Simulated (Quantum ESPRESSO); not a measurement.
**Run report: Sb, workfunction calculation**

The run: workfunction calculation of Sb (slab, 6 atoms in the cell). Method and program: Kohn-Sham DFT of a periodic cell, PBE, PseudoDojo 0.4.1 SR PBE standard, no spin polarisation (Quantum ESPRESSO 7.5).

The structure derives from an entry of the Crystallography Open Database.

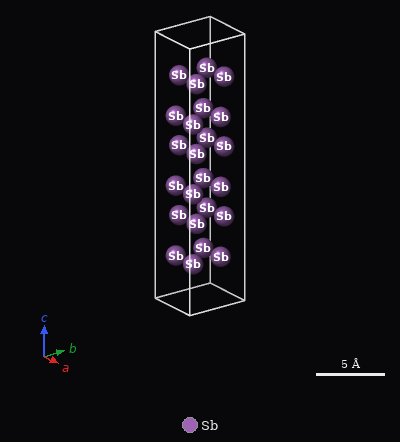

Figure 1. The structure as given in the input (spheres-only view of the 2 × 2 repeat of the cell, with the vacuum cut short, seen slightly off an axis).

**Input**
```
&CONTROL
  calculation = 'scf'
  prefix = 'pwscf'
  outdir = './tmp'
  pseudo_dir = './pseudo'
  tprnfor = .true.
  disk_io = 'low'
/
&SYSTEM
  ibrav = 0
  celldm(1) = 8
  nat = 6
  ntyp = 1
  ecutwfc = 80
  nbnd = 58
  occupations = 'smearing'
  smearing = 'fd'
  degauss = 0.00367493
/
&ELECTRONS
  conv_thr = 6d-09
  electron_maxstep = 150
  mixing_beta = 0.3
  mixing_mode = 'local-TF'
/
ATOMIC_SPECIES
Sb   121.7600 Sb.upf
CELL_PARAMETERS alat
  0.7958109566276  -0.0000000000000   0.0000000000000
 -0.3979054783082   0.6891925050599   0.0000000000000
  0.0000000000000   0.0000000000000   6.6908115600031
ATOMIC_POSITIONS crystal
Sb     0.6666666667    0.3333333334    0.2647837599
Sb     0.3333333333    0.6666666666    0.3588702560
Sb     0.6666666667    0.3333333334    0.4529567520
Sb     0.3333333333    0.6666666666    0.5470432480
Sb     0.6666666667    0.3333333334    0.6411297440
Sb     0.3333333333    0.6666666666    0.7352162401
K_POINTS automatic
9 9 1 0 0 0
```

**File pp_density.in**
```
&INPUTPP
  prefix = 'pwscf'
  outdir = './tmp'
  filplot = 'density.dat'
  plot_num = 0
/
&PLOT
  nfile = 1
  filepp(1) = 'density.dat'
  iflag = 3
  output_format = 6
  fileout = 'density.cube'
/
```

**File pp_potential.in**
```
&INPUTPP
  prefix = 'pwscf'
  outdir = './tmp'
  filplot = 'potential.dat'
  plot_num = 11
/
&PLOT
  nfile = 1
  filepp(1) = 'potential.dat'
  iflag = 3
  output_format = 6
  fileout = 'potential.cube'
/
```

**File pp_elf.in**
```
&INPUTPP
  prefix = 'pwscf'
  outdir = './tmp'
  filplot = 'elf.dat'
  plot_num = 8
/
&PLOT
  nfile = 1
  filepp(1) = 'elf.dat'
  iflag = 3
  output_format = 6
  fileout = 'elf.cube'
/
```

Launch command:
```bash
OMP_NUM_THREADS=1 pw.x -in pw.in > pw.out
OMP_NUM_THREADS=1 pp.x -in pp_density.in > pp_density.out
OMP_NUM_THREADS=1 pp.x -in pp_potential.in > pp_potential.out
OMP_NUM_THREADS=1 pp.x -in pp_elf.in > pp_elf.out
```

**Output**
```
This program is part of the open-source Quantum ESPRESSO suite
     for quantum simulation of materials; please cite
         "P. Giannozzi et al., J. Phys.:Condens. Matter 21 395502 (2009);
         "P. Giannozzi et al., J. Phys.:Condens. Matter 29 465901 (2017);
         "P. Giannozzi et al., J. Chem. Phys. 152 154105 (2020);
          URL
     in publications or presentations arising from this work. More details at

     Message from routine setup:
     using ibrav=0 with symmetry is DISCOURAGED, use correct ibrav instead

     G-vector sticks info
     --------------------
     sticks:   dense  smooth     PW     G-vecs:    dense   smooth      PW
     Sum         889     889    253               181349   181349   28099

     Using Slab Decomposition

     bravais-lattice index     =            0
     lattice parameter (alat)  =       8.0000  a.u.
     unit-cell volume          =    1878.8808 (a.u.)^3
     number of atoms/cell      =            6
     number of atomic types    =            1
     number of electrons       =        90.00
     number of Kohn-Sham states=           58
     kinetic-energy cutoff     =      80.0000  Ry
     charge density cutoff     =     320.0000  Ry
     scf convergence threshold =      6.0E-09
     mixing beta               =       0.3000
     number of iterations used =            8  local-TF  mixing
     Exchange-correlation= PBE
                           (   1   4   3   4   0   0   0)

     celldm(1)=   8.000000  celldm(2)=   0.000000  celldm(3)=   0.000000
     celldm(4)=   0.000000  celldm(5)=   0.000000  celldm(6)=   0.000000

     crystal axes: (cart. coord. in units of alat)
               a(1) = (   0.795811  -0.000000   0.000000 )
               a(2) = (  -0.397905   0.689193   0.000000 )
               a(3) = (   0.000000   0.000000   6.690812 )

     reciprocal axes: (cart. coord. in units 2 pi/alat)
               b(1) = (  1.256580  0.725487 -0.000000 )
               b(2) = (  0.000000  1.450973 -0.000000 )
               b(3) = ( -0.000000 -0.000000  0.149459 )

     PseudoPot. # 1 for Sb read from file:
     Sb.upf
     Pseudo is Norm-conserving + core correction, Zval = 15.0
     Generated using ONCVPSP code by D. R. Hamann
     Using radial grid of 1434 points,  6 beta functions with:
                l(1) =   0
                l(2) =   0
                l(3) =   1
                l(4) =   1
                l(5) =   2
                l(6) =   2

     atomic species   valence    mass     pseudopotential
     Sb               15.00   121.76000     Sb( 1.00)

     12 Sym. Ops., with inversion, found

   Cartesian axes

     site n.     atom                  positions (alat units)
         1        Sb     tau(   1) = (   0.3979055   0.2297308   1.7716182  )
         2        Sb     tau(   2) = (   0.0000000   0.4594617   2.4011333  )
         3        Sb     tau(   3) = (   0.3979055   0.2297308   3.0306483  )
         4        Sb     tau(   4) = (   0.0000000   0.4594617   3.6601633  )
         5        Sb     tau(   5) = (   0.3979055   0.2297308   4.2896783  )
         6        Sb     tau(   6) = (   0.0000000   0.4594617   4.9191933  )

     number of k points=    12  Fermi-Dirac smearing, width (Ry)=  0.0037
                       cart. coord. in units 2pi/alat
        k(    1) = (   0.0000000   0.0000000   0.0000000), wk =   0.0246914
        k(    2) = (   0.0000000   0.1612193   0.0000000), wk =   0.1481481
        k(    3) = (   0.0000000   0.3224385   0.0000000), wk =   0.1481481
        k(    4) = (   0.0000000   0.4836578   0.0000000), wk =   0.1481481
        k(    5) = (   0.0000000   0.6448771   0.0000000), wk =   0.1481481
        k(    6) = (   0.1396200   0.2418289   0.0000000), wk =   0.1481481
        k(    7) = (   0.1396200   0.4030482   0.0000000), wk =   0.2962963
        k(    8) = (   0.1396200   0.5642674   0.0000000), wk =   0.2962963
        k(    9) = (   0.1396200   0.7254867   0.0000000), wk =   0.1481481
        k(   10) = (   0.2792400   0.4836578   0.0000000), wk =   0.1481481
        k(   11) = (   0.2792400   0.6448771   0.0000000), wk =   0.2962963
        k(   12) = (   0.4188599   0.7254867   0.0000000), wk =   0.0493827

     Dense  grid:   181349 G-vectors     FFT dimensions: (  40,  40, 320)

     Initial potential from superposition of free atoms

     starting charge      89.9966, renormalised to      90.0000

     negative rho (up, down):  9.234E-06 0.000E+00
     Starting wfcs are   54 randomized atomic wfcs +    4 random wfcs

     Self-consistent Calculation

     iteration #  1     ecut=    80.00 Ry     beta= 0.30
     Davidson diagonalization with overlap
     ethr =  1.00E-02,  avg # of iterations =  6.5

     Threshold (ethr) on eigenvalues was too large:
     Diagonalizing with lowered threshold

     Davidson diagonalization with overlap
     ethr =  2.52E-05,  avg # of iterations = 11.8

     total energy              =   -1091.31107033 Ry
     estimated scf accuracy    <       0.02381343 Ry

     iteration #  2     ecut=    80.00 Ry     beta= 0.30
     Davidson diagonalization with overlap
     ethr =  2.65E-05,  avg # of iterations =  1.5

     total energy              =   -1091.30641499 Ry
     estimated scf accuracy    <       0.01644001 Ry

     iteration #  3     ecut=    80.00 Ry     beta= 0.30
     Davidson diagonalization with overlap
     ethr =  1.83E-05,  avg # of iterations =  6.1

     total energy              =   -1091.30802730 Ry
     estimated scf accuracy    <       0.00064466 Ry

     iteration #  4     ecut=    80.00 Ry     beta= 0.30
     Davidson diagonalization with overlap
     ethr =  7.16E-07,  avg # of iterations =  6.6

     total energy              =   -1091.30807821 Ry
     estimated scf accuracy    <       0.00048109 Ry

     iteration #  5     ecut=    80.00 Ry     beta= 0.30
     Davidson diagonalization with overlap
     ethr =  5.35E-07,  avg # of iterations =  4.3

     total energy              =   -1091.30799345 Ry
     estimated scf accuracy    <       0.00032654 Ry

     iteration #  6     ecut=    80.00 Ry     beta= 0.30
     Davidson diagonalization with overlap
     ethr =  3.63E-07,  avg # of iterations =  6.0

     total energy              =   -1091.30799099 Ry
     estimated scf accuracy    <       0.00009192 Ry

     iteration #  7     ecut=    80.00 Ry     beta= 0.30
     Davidson diagonalization with overlap
     ethr =  1.02E-07,  avg # of iterations =  4.4

     negative rho (up, down):  3.070E-05 0.000E+00

     total energy              =   -1091.30803817 Ry
     estimated scf accuracy    <       0.00003235 Ry

     iteration #  8     ecut=    80.00 Ry     beta= 0.30
     Davidson diagonalization with overlap
     ethr =  3.59E-08,  avg # of iterations =  6.8

     negative rho (up, down):  2.142E-05 0.000E+00

     total energy              =   -1091.30804983 Ry
     estimated scf accuracy    <       0.00000678 Ry

     iteration #  9     ecut=    80.00 Ry     beta= 0.30
     Davidson diagonalization with overlap
     ethr =  7.53E-09,  avg # of iterations =  3.2

     total energy              =   -1091.30805766 Ry
     estimated scf accuracy    <       0.00000477 Ry

     iteration # 10     ecut=    80.00 Ry     beta= 0.30
     Davidson diagonalization with overlap
     ethr =  5.30E-09,  avg # of iterations =  4.7

     negative rho (up, down):  3.750E-07 0.000E+00

     total energy              =   -1091.30805911 Ry
     estimated scf accuracy    <       0.00000019 Ry

     iteration # 11     ecut=    80.00 Ry     beta= 0.30
     Davidson diagonalization with overlap
     ethr =  2.11E-10,  avg # of iterations =  4.2

     total energy              =   -1091.30805938 Ry
     estimated scf accuracy    <       0.00000005 Ry

     iteration # 12     ecut=    80.00 Ry     beta= 0.30
     Davidson diagonalization with overlap
     ethr =  6.11E-11,  avg # of iterations =  4.2

     End of self-consistent calculation

          k = 0.0000 0.0000 0.0000 ( 22599 PWs)   bands (ev):

   -24.0714 -24.0714 -24.0614 -24.0606 -24.0606 -24.0593 -24.0579 -24.0579
   -24.0498 -24.0498 -24.0448 -24.0448 -24.0353 -24.0353 -24.0232 -24.0232
   -24.0054 -24.0054 -23.9907 -23.9907 -23.9181 -23.9181 -23.9181 -23.9181
   -23.9016 -23.9015 -23.8617 -23.8617 -23.8617 -23.8617  -7.7234  -7.3127
    -6.6721  -5.8356  -4.8554  -3.9806  -0.0469   1.3854   3.2081   5.2353
     7.2945   8.7434   8.7434   8.8976   9.0586   9.0586   9.2329   9.4936
     9.4936   9.9482   9.9482  10.2347  10.3052  10.3052  10.4284  10.4284
    10.5529  12.0380

          k = 0.0000 0.1612 0.0000 ( 22617 PWs)   bands (ev):

   -24.0713 -24.0698 -24.0652 -24.0623 -24.0561 -24.0546 -24.0543 -24.0534
   -24.0474 -24.0459 -24.0422 -24.0369 -24.0366 -24.0308 -24.0242 -24.0227
   -24.0072 -24.0049 -23.9944 -23.9898 -23.9192 -23.9192 -23.9103 -23.9103
   -23.8960 -23.8960 -23.8651 -23.8651 -23.8624 -23.8624  -7.5066  -7.0968
    -6.4581  -5.6255  -4.6532  -3.7904   0.1728   1.5842   3.3738   5.3447
     6.8781   7.2559   7.3042   7.8279   8.0308   8.3940   8.5151   8.7827
     8.9235   9.2282   9.2880   9.4619   9.5421  10.1274  10.2649  10.4812
    10.7359  12.1004

          k = 0.0000 0.3224 0.0000 ( 22674 PWs)   bands (ev):

   -24.0780 -24.0743 -24.0708 -24.0598 -24.0548 -24.0539 -24.0496 -24.0464
   -24.0448 -24.0370 -24.0335 -24.0312 -24.0191 -24.0184 -24.0146 -24.0128
   -24.0070 -24.0021 -24.0015 -23.9875 -23.9239 -23.9239 -23.8904 -23.8904
   -23.8806 -23.8806 -23.8733 -23.8733 -23.8641 -23.8641  -6.8613  -6.4549
    -5.8237  -5.0061  -4.0634  -3.2472   0.8097   2.1005   3.5294   4.0844
     4.6038   4.7719   5.5318   6.0763   6.5792   6.9349   6.9849   7.3350
     7.9321   8.0136   8.6637   9.1887   9.4243   9.9513   9.9818  10.1358
    11.0236  11.4108

          k = 0.0000 0.4837 0.0000 ( 22674 PWs)   bands (ev):

   -24.0877 -24.0820 -24.0764 -24.0635 -24.0602 -24.0593 -24.0514 -24.0466
   -24.0436 -24.0351 -24.0243 -24.0197 -24.0126 -23.9993 -23.9977 -23.9969
   -23.9948 -23.9925 -23.9883 -23.9826 -23.9300 -23.9300 -23.8827 -23.8827
   -23.8676 -23.8676 -23.8660 -23.8660 -23.8618 -23.8618  -5.8153  -5.4192
    -4.8100  -4.0375  -3.1893  -2.5335   1.3440   1.3626   2.0391   2.0671
     2.8959   3.3444   3.9351   4.4872   5.2359   6.0841   6.4994   6.8100
     7.1215   7.7939   7.8902   7.9440   8.7026   9.3172  10.1783  10.3830
    10.6951  10.8238

          k = 0.0000 0.6449 0.0000 ( 22720 PWs)   bands (ev):

   -24.0939 -24.0866 -24.0809 -24.0685 -24.0641 -24.0640 -24.0535 -24.0516
   -24.0449 -24.0362 -24.0177 -24.0173 -24.0073 -23.9913 -23.9891 -23.9850
   -23.9833 -23.9801 -23.9735 -23.9727 -23.9341 -23.9341 -23.8883 -23.8883
   -23.8675 -23.8675 -23.8524 -23.8524 -23.8499 -23.8499  -4.5283  -4.1677
    -3.6399  -3.0598  -2.6317  -2.5568   0.0778   0.1143   0.6705   0.8703
     1.7291   2.4945   3.2518   4.5604   5.6337   5.9881   6.0315   6.0546
     6.6850   7.0837   7.2570   7.4647   8.2902   8.9172   9.7997  10.1905
    10.6582  10.9023

          k = 0.1396 0.2418 0.0000 ( 22669 PWs)   bands (ev):

   -24.0717 -24.0687 -24.0675 -24.0636 -24.0562 -24.0543 -24.0522 -24.0455
   -24.0440 -24.0408 -24.0370 -24.0364 -24.0218 -24.0215 -24.0205 -24.0195
   -24.0060 -24.0049 -23.9984 -23.9888 -23.9187 -23.9187 -23.9026 -23.9026
   -23.8827 -23.8827 -23.8706 -23.8706 -23.8639 -23.8639  -7.0754  -6.6676
    -6.0336  -5.2104  -4.2564  -3.4222   0.6028   1.9539   3.6133   5.1733
     5.2412   5.6669   6.1223   6.3723   6.4400   6.5301   7.3510   7.8756
     8.2475   8.2528   8.6199   8.9222   9.4376   9.4521   9.8389  10.2095
    11.0840  12.2299

          k = 0.1396 0.4030 0.0000 ( 22694 PWs)   bands (ev):

   -24.0767 -24.0744 -24.0716 -24.0627 -24.0602 -24.0534 -24.0470 -24.0442
   -24.0437 -24.0377 -24.0327 -24.0243 -24.0170 -24.0137 -24.0081 -24.0025
   -24.0002 -23.9941 -23.9912 -23.9865 -23.9207 -23.9207 -23.8873 -23.8873
   -23.8788 -23.8788 -23.8665 -23.8665 -23.8628 -23.8628  -6.2267  -5.8254
    -5.2052  -4.4097  -3.5111  -2.7664   1.3837   2.2128   2.8036   3.0930
     3.6010   3.9977   4.5865   4.6907   4.9820   5.7703   6.1020   6.5073
     6.7685   7.1599   7.7129   8.3177   8.5591   8.7899  10.4433  10.5324
    11.5686  12.2248

          k = 0.1396 0.5643 0.0000 ( 22731 PWs)   bands (ev):

   -24.0836 -24.0802 -24.0777 -24.0676 -24.0632 -24.0556 -24.0478 -24.0454
   -24.0442 -24.0351 -24.0237 -24.0199 -24.0118 -23.9988 -23.9963 -23.9930
   -23.9901 -23.9817 -23.9798 -23.9787 -23.9245 -23.9245 -23.8855 -23.8854
   -23.8689 -23.8689 -23.8669 -23.8669 -23.8503 -23.8503  -5.0240  -4.6433
    -4.0677  -3.3681  -2.6814  -2.2851   0.7206   0.7745   1.2152   1.7796
     2.6488   2.7835   3.3221   4.0689   4.6843   4.8962   5.2827   5.9087
     6.2089   6.7575   7.0990   7.7070   7.8236   8.0572  10.9512  11.0644
    11.6155  11.8479

          k = 0.1396 0.7255 0.0000 ( 22735 PWs)   bands (ev):

   -24.0863 -24.0822 -24.0811 -24.0690 -24.0655 -24.0567 -24.0482 -24.0476
   -24.0453 -24.0361 -24.0198 -24.0177 -24.0074 -23.9926 -23.9892 -23.9887
   -23.9823 -23.9820 -23.9750 -23.9748 -23.9262 -23.9262 -23.8880 -23.8879
   -23.8698 -23.8697 -23.8548 -23.8548 -23.8493 -23.8493  -4.0183  -3.6880
    -3.2352  -2.8624  -2.6715  -2.6224   0.0483   0.1412   0.7104   0.8461
     1.4889   2.2308   3.6204   4.0998   4.5441   4.8934   5.3051   5.7219
     5.7373   6.4598   6.8374   7.3948   7.6224   7.8213  10.9404  11.2508
    11.3798  11.6577

          k = 0.2792 0.4837 0.0000 ( 22707 PWs)   bands (ev):

   -24.0768 -24.0717 -24.0711 -24.0664 -24.0588 -24.0504 -24.0465 -24.0435
   -24.0385 -24.0327 -24.0250 -24.0231 -24.0165 -24.0126 -24.0100 -23.9955
   -23.9947 -23.9848 -23.9808 -23.9801 -23.9102 -23.9102 -23.8839 -23.8839
   -23.8827 -23.8827 -23.8707 -23.8707 -23.8501 -23.8501  -5.2068  -4.8206
    -4.2326  -3.5036  -2.7440  -2.2215   1.5262   1.5942   2.1201   2.3709
     2.5273   2.8013   2.9697   3.9345   4.0752   4.3156   5.0197   5.0705
     5.6736   6.1945   6.3600   7.3121   7.9494   8.3784  10.9222  11.2134
    11.2469  12.3709

          k = 0.2792 0.6449 0.0000 ( 22754 PWs)   bands (ev):

   -24.0828 -24.0736 -24.0704 -24.0649 -24.0585 -24.0516 -24.0475 -24.0345
   -24.0305 -24.0277 -24.0244 -24.0205 -24.0131 -24.0015 -23.9971 -23.9969
   -23.9946 -23.9885 -23.9817 -23.9787 -23.9054 -23.9054 -23.8848 -23.8848
   -23.8744 -23.8744 -23.8707 -23.8707 -23.8503 -23.8503  -3.9608  -3.6248
    -3.1520  -2.6787  -2.3682  -2.3516   0.7036   0.7258   1.1445   1.3658
     1.9071   2.2205   2.8096   3.0299   3.4412   3.7260   4.0671   4.7275
     5.2702   5.5972   6.2657   6.8069   7.7059   8.0801  10.0948  11.0521
    11.5782  12.1448

          k = 0.4189 0.7255 0.0000 ( 22803 PWs)   bands (ev):

   -24.0855 -24.0688 -24.0688 -24.0617 -24.0545 -24.0545 -24.0327 -24.0327
   -24.0276 -24.0201 -24.0128 -24.0109 -24.0109 -24.0047 -24.0047 -24.0040
   -24.0027 -23.9957 -23.9859 -23.9859 -23.8833 -23.8833 -23.8830 -23.8830
   -23.8814 -23.8814 -23.8796 -23.8795 -23.8545 -23.8545  -2.9507  -2.9507
    -2.7655  -2.7655  -2.4111  -2.4111   0.7857   1.1191   1.1191   1.1991
     1.8177   1.9294   1.9294   2.6002   2.9100   2.9100   3.4628   4.1619
     5.0903   5.0903   6.5289   6.5289   7.9774   7.9774   9.3452  10.4738
    11.9219  12.5033

     the Fermi energy is     5.2626 ev

!    total energy              =   -1091.30805939 Ry
     estimated scf accuracy    <          4.2E-09 Ry
     smearing contrib. (-TS)   =      -0.00326517 Ry
     internal energy E=F+TS    =   -1091.30479421 Ry

     The total energy is F=E-TS. E is the sum of the following terms:
     one-electron contribution =   -5392.30824342 Ry
     hartree contribution      =    2726.55051437 Ry
     xc contribution           =    -272.87510222 Ry
     ewald contribution        =    1847.32803705 Ry

     convergence has been achieved in  12 iterations

     Forces acting on atoms (cartesian axes, Ry/au):

     atom    1 type  1   force =     0.00000000    0.00000000    0.00473937
     atom    2 type  1   force =     0.00000000   -0.00000000   -0.01185288
     atom    3 type  1   force =     0.00000000   -0.00000000   -0.00208480
     atom    4 type  1   force =     0.00000000   -0.00000000    0.00208480
     atom    5 type  1   force =     0.00000000   -0.00000000    0.01185288
     atom    6 type  1   force =     0.00000000   -0.00000000   -0.00473937

     Total force =     0.018292     Total SCF correction =     0.000349

=------------------------------------------------------------------------------=
   JOB DONE.
=------------------------------------------------------------------------------=
```

**File pp_potential.out**
```
This program is part of the open-source Quantum ESPRESSO suite
     for quantum simulation of materials; please cite
         "P. Giannozzi et al., J. Phys.:Condens. Matter 21 395502 (2009);
         "P. Giannozzi et al., J. Phys.:Condens. Matter 29 465901 (2017);
         "P. Giannozzi et al., J. Chem. Phys. 152 154105 (2020);
          URL
     in publications or presentations arising from this work. More details at

     ./tmp/pwscf.save/

     IMPORTANT: XC functional enforced from input :
     Exchange-correlation= PBE
                           (   1   4   3   4   0   0   0)
     Any further DFT definition will be discarded
     Please, verify this is what you really want

     G-vector sticks info
     --------------------
     sticks:   dense  smooth     PW     G-vecs:    dense   smooth      PW
     Sum         889     889    253               181349   181349   28099

     Using Slab Decomposition

     Calling punch_plot, plot_num =  11
     Writing data to file  potential.dat
     Reading data from file  potential.dat

     Writing data to be plotted to file potential.cube
     Plot Type: 3D                     Output format: Gaussian cube

=------------------------------------------------------------------------------=
   JOB DONE.
=------------------------------------------------------------------------------=
```

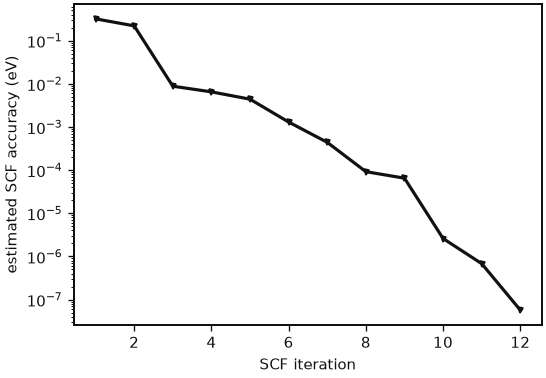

Figure 2. Convergence of the self-consistent field: estimated SCF accuracy against the iteration. The field takes 12 iterations in all.

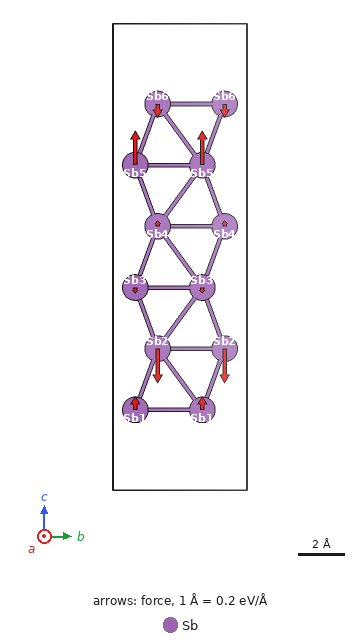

Figure 3. Forces on the atoms as red arrows (ball-and-stick view of the 1 × 2 repeat of the cell, with the vacuum cut short, along the a axis; atoms are numbered from 1 in the order of the input). The largest act on Sb2, Sb5 (0.30 eV/Å); Sb1, Sb6 (0.12 eV/Å). The geometry is not a stationary point of this energy.

**Key numbers**

- outcome: converged
- electrons treated: 90
- free energy: −14848.0026 eV
- work function, top face: 4.24 eV
- work function, bottom face: 4.24 eV
- Fermi energy of the self-consistent step: 5.263 eV
- gap on the k-point mesh: none (metallic)
- work function (upper face): 4.24 eV
- largest force (length of the vector): 0.305 eV/Å
- hardware: 1 thread of Arm Neoverse V1, 112 GiB of memory available, shared host
- wall time: 7.5 min
- peak memory: 0.56 GiB

**Remarks**

Notes on the run: negative rho.
